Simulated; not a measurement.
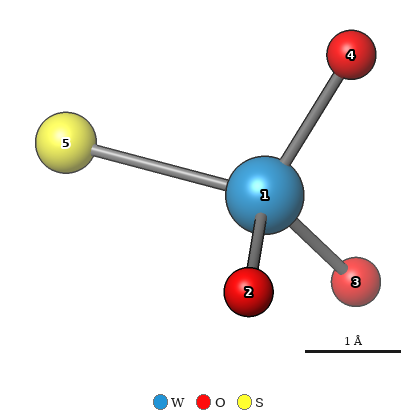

Fig. 1: The input geometry (ball-and-stick view, seen at a tilt; atoms are numbered from 1 in the order of the input). Sticks mark near contacts. Bond lengths as drawn: O–W 1.79 Å and S–W 2.33 Å.

## Run report: WSO3 (charge −2), molecular dynamics

System: WSO3, charge −2.
Method: RKS BLYP-d4/def2-SVP.

The geometry comes from this level: PBE-D4/def2-SVPD. Figures and captions count atoms from 1; the log counts them from 0 in places.

**Input**
```yaml
crystal:
  periodic: [false, false, false]
  atoms:
    - {symbol: W, position_ang: [0.041294, 0.071093, 0.029593]}
    - {symbol: O, position_ang: [0.070869, 0.082635, 1.822591]}
    - {symbol: O, position_ang: [1.733700, 0.109482, -0.562308]}
    - {symbol: O, position_ang: [-0.785481, 1.560910, -0.530058]}
    - {symbol: S, position_ang: [-1.060372, -1.824120, -0.759828]}
basis:
  gaussian: {orbitals: def2-SVP}
total_charge: -2
hamiltonian: {xc: {name: BLYP}, dispersion: d4}
md: {timestep: 0.5 fs, n_steps: 15, ensemble: nve, temperature: 500, initial_velocities: maxwell_boltzmann, seed: 548}
scf: {omitted_lower_state_checks: [starts]}
```

Command:
```bash
dft run in.yaml --threads 4 --pin off --events-out ev --progress --plain --max-ram 3916MiB
```

**The program's output**
```
Functional definition: BLYP
  name "BLYP"
  cite "Becke, Phys. Rev. A 38, 3098 (1988) doi:10.1103/PhysRevA.38.3098"
  cite "Lee, Yang & Parr, Phys. Rev. B 37, 785 (1988) doi:10.1103/PhysRevB.37.785"
  parameter beta = 0.0042
  parameter a = 0.04918
  parameter b = 0.132
  parameter c = 0.2533
  parameter d = 0.349
  exchange = b88_x(beta = beta)
  correlation = lyp_c(a = a, b = b, c = c, d = d)
these checks for a lower state are left out or cut short: starts
941 factors; their error is unknown
mean field evaluation 1: about -18787.2820 eV, gradient 6.6e1 eV
mean field evaluation 2: about -18614.1759 eV, gradient 2.6e2 eV
mean field evaluation 4: about -18792.8174 eV, gradient 4.3e1 eV
mean field evaluation 8: about -18798.1271 eV, gradient 9.4e-1 eV
mean field evaluation 16: about -18798.0795 eV, gradient 8.5e-4 eV
mean field -18798.07948898 eV, -690.8166794241 hartree, gradient 2.1e-5 eV, S^2 0.000000; 0 other end points of the search recorded, 0 dependent functions left out
the calculation of the forces begins
reference -18798.07982841 eV, -690.8166918981 hartree; 28, 28 occupied and 64, 64 virtual orbitals, 941 factors
md step     0: t =     0.00 fs  T =   500.0 K  F+E_penalty+E_count = -18798.50371802 eV  E_kin = 0.193890 eV  conserved = -18798.30982802 eV  (29 SCF iters)
these checks for a lower state are left out or cut short: starts, cluster_reference, orbital_swaps, neighbouring_geometries, increment
941 factors; their error is unknown
mean field -18798.08076199 eV, -690.8167262064 hartree, gradient 2.6e-5 eV, S^2 0.000000; 0 other end points of the search recorded, 0 dependent functions left out
[... from here on the field's lines of each further geometry are left out, up to the last ...]
md step     1: t =     0.50 fs  T =   502.2 K  F+E_penalty+E_count = -18798.50457952 eV  E_kin = 0.194750 eV  conserved = -18798.30982939 eV  (31 SCF iters, 3 dispersion substeps)
md step     2: t =     1.00 fs  T =   503.0 K  F+E_penalty+E_count = -18798.50488948 eV  E_kin = 0.195059 eV  conserved = -18798.30983027 eV  (32 SCF iters, 3 dispersion substeps)
md step     3: t =     1.50 fs  T =   502.4 K  F+E_penalty+E_count = -18798.50463277 eV  E_kin = 0.194802 eV  conserved = -18798.30983063 eV  (32 SCF iters, 3 dispersion substeps)
md step     4: t =     2.00 fs  T =   500.2 K  F+E_penalty+E_count = -18798.50380243 eV  E_kin = 0.193972 eV  conserved = -18798.30983048 eV  (32 SCF iters, 3 dispersion substeps)
md step     5: t =     2.50 fs  T =   496.6 K  F+E_penalty+E_count = -18798.50239975 eV  E_kin = 0.192570 eV  conserved = -18798.30982980 eV  (32 SCF iters, 3 dispersion substeps)
md step     6: t =     3.00 fs  T =   491.5 K  F+E_penalty+E_count = -18798.50043426 eV  E_kin = 0.190606 eV  conserved = -18798.30982865 eV  (32 SCF iters, 3 dispersion substeps)
md step     7: t =     3.50 fs  T =   485.1 K  F+E_penalty+E_count = -18798.49792332 eV  E_kin = 0.188096 eV  conserved = -18798.30982703 eV  (32 SCF iters, 3 dispersion substeps)
md step     8: t =     4.00 fs  T =   477.2 K  F+E_penalty+E_count = -18798.49489181 eV  E_kin = 0.185067 eV  conserved = -18798.30982499 eV  (32 SCF iters, 3 dispersion substeps)
md step     9: t =     4.50 fs  T =   468.2 K  F+E_penalty+E_count = -18798.49137145 eV  E_kin = 0.181549 eV  conserved = -18798.30982256 eV  (32 SCF iters, 3 dispersion substeps)
md step    10: t =     5.00 fs  T =   457.9 K  F+E_penalty+E_count = -18798.48740015 eV  E_kin = 0.177580 eV  conserved = -18798.30981981 eV  (32 SCF iters, 3 dispersion substeps)
md step    11: t =     5.50 fs  T =   446.7 K  F+E_penalty+E_count = -18798.48302117 eV  E_kin = 0.173204 eV  conserved = -18798.30981678 eV  (32 SCF iters, 3 dispersion substeps)
md step    12: t =     6.00 fs  T =   434.4 K  F+E_penalty+E_count = -18798.47828224 eV  E_kin = 0.168469 eV  conserved = -18798.30981354 eV  (32 SCF iters, 3 dispersion substeps)
md step    13: t =     6.50 fs  T =   421.4 K  F+E_penalty+E_count = -18798.47323459 eV  E_kin = 0.163424 eV  conserved = -18798.30981015 eV  (32 SCF iters, 3 dispersion substeps)
md step    14: t =     7.00 fs  T =   407.8 K  F+E_penalty+E_count = -18798.46793198 eV  E_kin = 0.158125 eV  conserved = -18798.30980667 eV  (32 SCF iters, 3 dispersion substeps)
the calculation of the forces begins
reference -18798.04495412 eV, -690.8154102916 hartree; 28, 28 occupied and 64, 64 virtual orbitals, 941 factors
these checks for a lower state are left out or cut short: starts
941 factors; their error is unknown
mean field -18798.04461219 eV, -690.8153977255 hartree, gradient 1.4e-5 eV, S^2 0.000000; 0 other end points of the search recorded, 0 dependent functions left out
the calculation of the forces begins
reference -18798.04495412 eV, -690.8154102916 hartree; 28, 28 occupied and 64, 64 virtual orbitals, 941 factors
md step    15: t =     7.50 fs  T =   393.6 K  F+E_penalty+E_count = -18798.46242974 eV  E_kin = 0.152627 eV  conserved = -18798.30980316 eV  (13 SCF iters, 3 dispersion substeps)
```

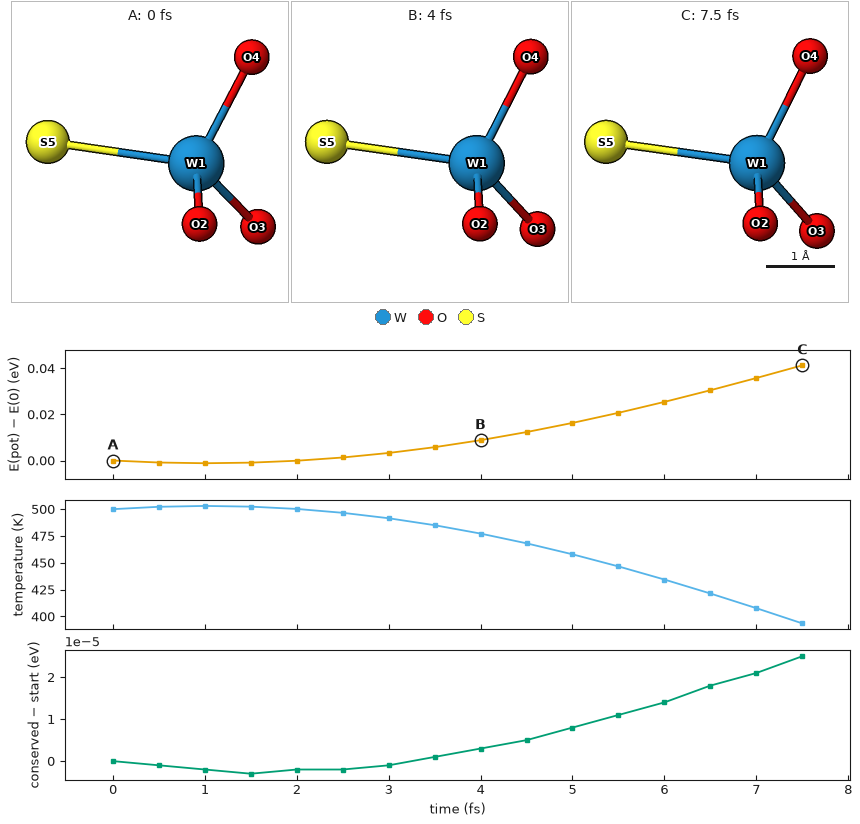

Fig. 2: Frames of the molecular dynamics (ball-and-stick, seen at a tilt) above the curves, on which the letters mark them. The trajectory kept here has 16 frames over 7.5 fs. The temperature starts at 500 K, ranges from 394 to 503 K and averages 438 K over the second half. The potential energy ends 0.041 eV above its first value. The conserved quantity stays within 2.8e-05 eV. After an unweighted best fit of the last frame on the first, the root-mean-square displacement is 0.04 Å.

```
Total energy: -18798.46277167 eV, -690.8307648033 hartree
Atom 0 at     0.044235     0.078980     0.024316 Å, force     0.504017    -0.821072     0.484700 eV/Å
Atom 1 at     0.063608     0.094388     1.835389 Å, force    -0.001667    -0.086400    -0.524959 eV/Å
Atom 2 at     1.778825     0.058814    -0.546020 Å, force    -0.877567     0.239760     0.124340 eV/Å
Atom 3 at    -0.834710     1.558733    -0.485597 Å, force     0.121707     0.168316    -0.271560 eV/Å
Atom 4 at    -1.071565    -1.848841    -0.766271 Å, force     0.253510     0.499396     0.187479 eV/Å
Dipole moment:     0.157525     0.335918     0.097294 e Å
Checks for a lower state left out: starts
```

**Trajectory as extended XYZ (Å, eV, eV/Å), 16 frames, from step=0 to step=15**
```
5
Properties=species:S:1:pos:R:3:forces:R:3 step=0 time_fs=0.0 energy=-18798.50372 temperature=500.0
W     0.0413    0.0711    0.0296   -0.1365  -0.2315  -0.0992
O     0.0709    0.0826    1.8226   -0.0080  -0.0219   0.3490
O     1.7337    0.1095   -0.5623    0.3228  -0.0164  -0.1281
O    -0.7855    1.5609   -0.5301   -0.1777   0.2700  -0.1212
S    -1.0604   -1.8241   -0.7598   -0.0005  -0.0002  -0.0005
5
Properties=species:S:1:pos:R:3:forces:R:3 step=1 time_fs=0.5 energy=-18798.50458 temperature=502.2
W     0.0415    0.0717    0.0292   -0.0789  -0.2891  -0.0570
O     0.0704    0.0835    1.8234   -0.0086  -0.0258   0.2888
O     1.7369    0.1060   -0.5612    0.2339   0.0005  -0.1083
O    -0.7887    1.5605   -0.5269   -0.1644   0.2776  -0.1371
S    -1.0612   -1.8259   -0.7603    0.0180   0.0368   0.0135
5
Properties=species:S:1:pos:R:3:forces:R:3 step=2 time_fs=1.0 energy=-18798.50489 temperature=503.0
W     0.0417    0.0722    0.0289   -0.0213  -0.3443  -0.0144
O     0.0699    0.0843    1.8243   -0.0091  -0.0298   0.2271
O     1.7401    0.1026   -0.5601    0.1440   0.0175  -0.0882
O    -0.7919    1.5601   -0.5237   -0.1500   0.2829  -0.1520
S    -1.0620   -1.8276   -0.7608    0.0364   0.0736   0.0275
5
Properties=species:S:1:pos:R:3:forces:R:3 step=3 time_fs=1.5 energy=-18798.50463 temperature=502.4
W     0.0418    0.0728    0.0285    0.0356  -0.3968   0.0286
O     0.0694    0.0851    1.8252   -0.0095  -0.0338   0.1642
O     1.7433    0.0991   -0.5590    0.0538   0.0346  -0.0681
O    -0.7951    1.5597   -0.5206   -0.1347   0.2860  -0.1660
S    -1.0628   -1.8294   -0.7612    0.0547   0.1101   0.0413
5
Properties=species:S:1:pos:R:3:forces:R:3 step=4 time_fs=2.0 energy=-18798.50380 temperature=500.2
W     0.0420    0.0734    0.0281    0.0915  -0.4468   0.0717
O     0.0690    0.0859    1.8261   -0.0098  -0.0380   0.1006
O     1.7465    0.0957   -0.5579   -0.0362   0.0518  -0.0480
O    -0.7984    1.5594   -0.5175   -0.1183   0.2868  -0.1792
S    -1.0635   -1.8311   -0.7617    0.0728   0.1462   0.0549
5
Properties=species:S:1:pos:R:3:forces:R:3 step=5 time_fs=2.5 energy=-18798.50240 temperature=496.6
W     0.0422    0.0739    0.0278    0.1456  -0.4940   0.1145
O     0.0685    0.0867    1.8271   -0.0099  -0.0422   0.0368
O     1.7497    0.0922   -0.5569   -0.1255   0.0690  -0.0283
O    -0.8016    1.5592   -0.5145   -0.1009   0.2854  -0.1914
S    -1.0643   -1.8328   -0.7621    0.0908   0.1818   0.0683
5
Properties=species:S:1:pos:R:3:forces:R:3 step=6 time_fs=3.0 energy=-18798.50043 temperature=491.5
W     0.0424    0.0744    0.0274    0.1976  -0.5386   0.1570
O     0.0680    0.0875    1.8281   -0.0100  -0.0465  -0.0267
O     1.7529    0.0888   -0.5558   -0.2136   0.0862  -0.0090
O    -0.8049    1.5590   -0.5114   -0.0825   0.2819  -0.2028
S    -1.0651   -1.8345   -0.7626    0.1085   0.2169   0.0816
5
Properties=species:S:1:pos:R:3:forces:R:3 step=7 time_fs=3.5 energy=-18798.49792 temperature=485.1
W     0.0426    0.0750    0.0271    0.2469  -0.5804   0.1987
O     0.0675    0.0883    1.8290   -0.0098  -0.0508  -0.0897
O     1.7561    0.0854   -0.5548   -0.2998   0.1035   0.0097
O    -0.8082    1.5588   -0.5084   -0.0631   0.2762  -0.2133
S    -1.0659   -1.8362   -0.7630    0.1259   0.2514   0.0945
5
Properties=species:S:1:pos:R:3:forces:R:3 step=8 time_fs=4.0 energy=-18798.49489 temperature=477.2
W     0.0428    0.0755    0.0267    0.2931  -0.6195   0.2396
O     0.0670    0.0891    1.8299   -0.0095  -0.0552  -0.1515
O     1.7592    0.0820   -0.5537   -0.3839   0.1208   0.0277
O    -0.8115    1.5586   -0.5054   -0.0428   0.2686  -0.2230
S    -1.0666   -1.8379   -0.7635    0.1431   0.2853   0.1073
5
Properties=species:S:1:pos:R:3:forces:R:3 step=9 time_fs=4.5 energy=-18798.49137 temperature=468.2
W     0.0430    0.0760    0.0263    0.3358  -0.6559   0.2794
O     0.0665    0.0899    1.8309   -0.0090  -0.0596  -0.2120
O     1.7623    0.0786   -0.5526   -0.4652   0.1380   0.0448
O    -0.8149    1.5585   -0.5025   -0.0216   0.2590  -0.2320
S    -1.0674   -1.8395   -0.7639    0.1600   0.3185   0.1197
5
Properties=species:S:1:pos:R:3:forces:R:3 step=10 time_fs=5.0 energy=-18798.48740 temperature=457.9
W     0.0432    0.0766    0.0260    0.3748  -0.6897   0.3179
O     0.0661    0.0907    1.8317   -0.0083  -0.0640  -0.2706
O     1.7653    0.0752   -0.5516   -0.5435   0.1552   0.0610
O    -0.8182    1.5585   -0.4996    0.0005   0.2476  -0.2401
S    -1.0681   -1.8412   -0.7643    0.1766   0.3508   0.1319
5
Properties=species:S:1:pos:R:3:forces:R:3 step=11 time_fs=5.5 energy=-18798.48302 temperature=446.7
W     0.0434    0.0771    0.0256    0.4097  -0.7209   0.3549
O     0.0656    0.0914    1.8326   -0.0074  -0.0685  -0.3270
O     1.7682    0.0719   -0.5505   -0.6184   0.1724   0.0761
O    -0.8215    1.5585   -0.4967    0.0234   0.2346  -0.2476
S    -1.0688   -1.8428   -0.7647    0.1928   0.3824   0.1437
5
Properties=species:S:1:pos:R:3:forces:R:3 step=12 time_fs=6.0 energy=-18798.47828 temperature=434.4
W     0.0436    0.0776    0.0253    0.4402  -0.7495   0.3902
O     0.0651    0.0922    1.8334   -0.0063  -0.0729  -0.3810
O     1.7710    0.0686   -0.5494   -0.6895   0.1894   0.0901
O    -0.8248    1.5585   -0.4939    0.0470   0.2199  -0.2545
S    -1.0695   -1.8443   -0.7651    0.2086   0.4131   0.1552
5
Properties=species:S:1:pos:R:3:forces:R:3 step=13 time_fs=6.5 energy=-18798.47324 temperature=421.4
W     0.0438    0.0780    0.0250    0.4662  -0.7757   0.4237
O     0.0646    0.0929    1.8341   -0.0049  -0.0774  -0.4321
O     1.7737    0.0653   -0.5483   -0.7566   0.2064   0.1028
O    -0.8281    1.5585   -0.4911    0.0713   0.2039  -0.2607
S    -1.0702   -1.8459   -0.7655    0.2240   0.4428   0.1663
5
Properties=species:S:1:pos:R:3:forces:R:3 step=14 time_fs=7.0 energy=-18798.46793 temperature=407.8
W     0.0440    0.0785    0.0246    0.4876  -0.7995   0.4553
O     0.0641    0.0937    1.8348   -0.0034  -0.0819  -0.4802
O     1.7763    0.0620   -0.5472   -0.8194   0.2232   0.1143
O    -0.8314    1.5586   -0.4883    0.0963   0.1867  -0.2664
S    -1.0709   -1.8474   -0.7659    0.2390   0.4716   0.1771
5
Properties=species:S:1:pos:R:3:forces:R:3 step=15 time_fs=7.5 energy=-18798.46243 temperature=393.6
W     0.0442    0.0790    0.0243    0.5040  -0.8211   0.4847
O     0.0636    0.0944    1.8354   -0.0017  -0.0864  -0.5250
O     1.7788    0.0588   -0.5460   -0.8776   0.2398   0.1243
O    -0.8347    1.5587   -0.4856    0.1217   0.1683  -0.2716
S    -1.0716   -1.8488   -0.7663    0.2535   0.4994   0.1875
```

**Summary**

- outcome: finished
- mean temperature over the second half: 438 K
- trajectory: 15 steps, 7.5 fs
- ensemble: nve
- temperature in the input: 500 K
- time step: 0.5 fs
- potential energy (last step): −18798.4628 eV
- mean-field energy (last step): −18798.0450 eV
- dispersion energy (last step): −0.4178 eV
- SCF solution under orbital rotations (last step): stable
- largest force (length of the vector) (last step): 1.078 eV/Å
- hardware: 4 threads of Arm Neoverse V1, 23 GiB of memory available, shared host
- wall time: 16 s (CPU time 57 s)
- peak memory: 0.41 GiB

**Remarks**

A multiply charged ion in the gas phase: its levels are not those in solution or in a crystal. So short a trajectory is not equilibrated.
